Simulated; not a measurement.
# Counting the atoms in a cell of Cs

Cs in the cubic space group Fm3̄m, with a = 7.588 Å. Cell and atoms were relaxed with PBEsol.

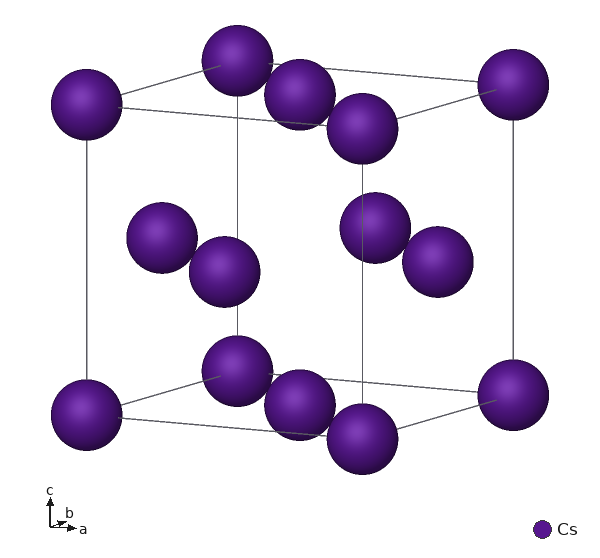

The picture shows more atoms than one cell owns: a corner is shared by eight cells, an edge by four and a face by two. That gives:

| element | place | drawn | share of each | atoms |
| --- | --- | --- | --- | --- |
| Cs | at a corner | 8 | 1/8 | 1 |
| Cs | on a face | 6 | 1/2 | 3 |

So the cell holds 4 Cs.

Its volume is 436.97 Å³ and the atoms in it weigh 531.62 u, so the density is 531.62 × 1.6605 / 436.97 = 2.02 g/cm³.

Cs normally takes another structure (Im3̄m).

The underlying crystal structure is not the ambient form of Cs, or its cell was measured under non-ambient conditions.

Measured cost: 22 s on 4 threads of Arm Neoverse V1, shared host (cell relaxation, PBEsol, Cs, 1 atom, k-mesh 12×12×12, cutoff 420 eV).
